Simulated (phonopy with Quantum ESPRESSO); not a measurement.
# Atomic motion in the optical modes of Li₂S

Li₂S, cubic, space group Fm3̄m (No. 225). Drawn are two of the zone-centre modes. The arrows give direction and relative size of each atom's displacement. Modes computed with PBE in Quantum ESPRESSO and phonopy from the forces in 1 × 1 × 1 supercells with displaced atoms (6 × 6 × 6 k-points for the unit cell).

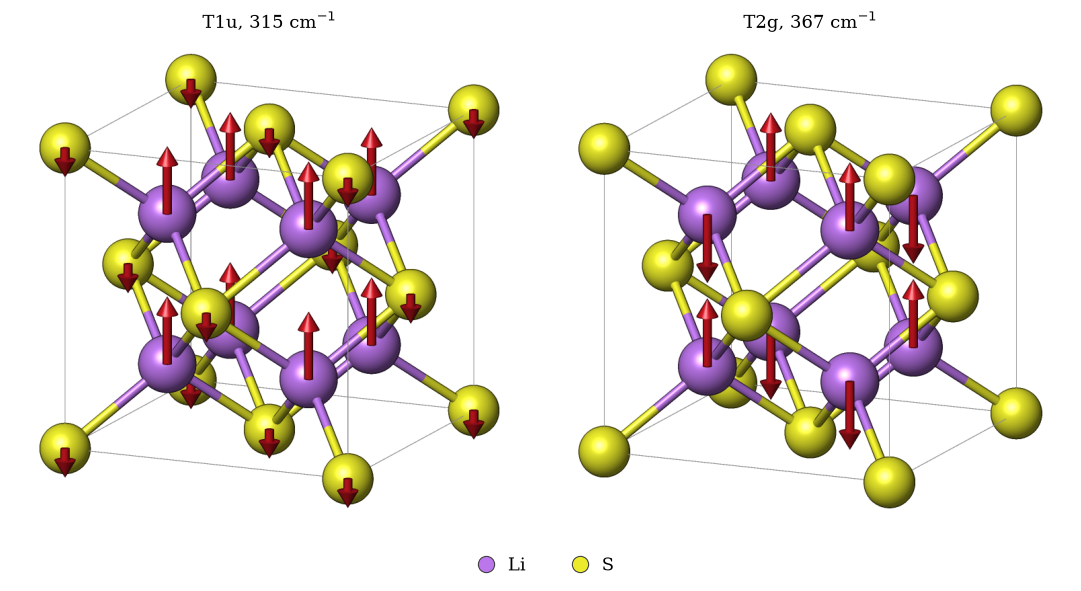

The T1u mode at 315 cm⁻¹ is threefold, so the motion can also point elsewhere; in it Li has 70 % of the kinetic energy. The T2g mode at 367 cm⁻¹ is threefold, so the motion can also point elsewhere; in it the S atom stays at rest and the Li atoms move.

Cost of the run (Quantum ESPRESSO, forces on displaced supercells, PBE, Li2S, 3 atoms, k-mesh 6×6×6, supercell 1×1×1): 18 s of wall time on 2 threads of Arm Neoverse V2, shared host.

[This study's Quantum ESPRESSO runs used version 7.5.]
